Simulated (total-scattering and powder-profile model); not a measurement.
# AlP: G(r) from the crystal structure

AlP, cubic, space group F4̄3m (No. 216); a = 5.451 Å. The reduced pair distribution function G(r) below was computed from this structure for X-rays, with data up to Q = 18 Å⁻¹.

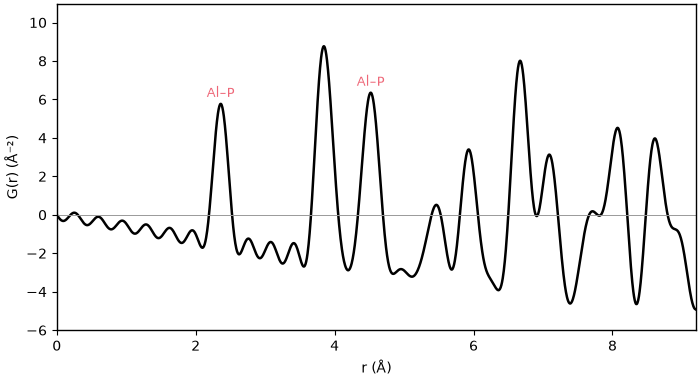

The first peak, at 2.36 Å, comes from Al–P pairs: in the structure Al has four P neighbours at 2.36 Å. Next come Al–Al pairs at 3.85 Å and P–P pairs at 3.85 Å. Below the first distance there are no pairs, so G(r) falls along −4πρ₀r, here with ρ₀ = 0.049 atoms/Å³; the ripples on that line and between the peaks come from the cut at Q = 18 Å⁻¹.

| pair | distance (Å) | neighbours per first atom |
| --- | --- | --- |
| Al–P | 2.36 | 4 |
| Al–Al | 3.85 | 12 |
| P–P | 3.85 | 12 |
| Al–P | 4.52 | 12 |
| Al–Al | 5.45 | 6 |
| P–P | 5.45 | 6 |
| Al–P | 5.94 | 12 |
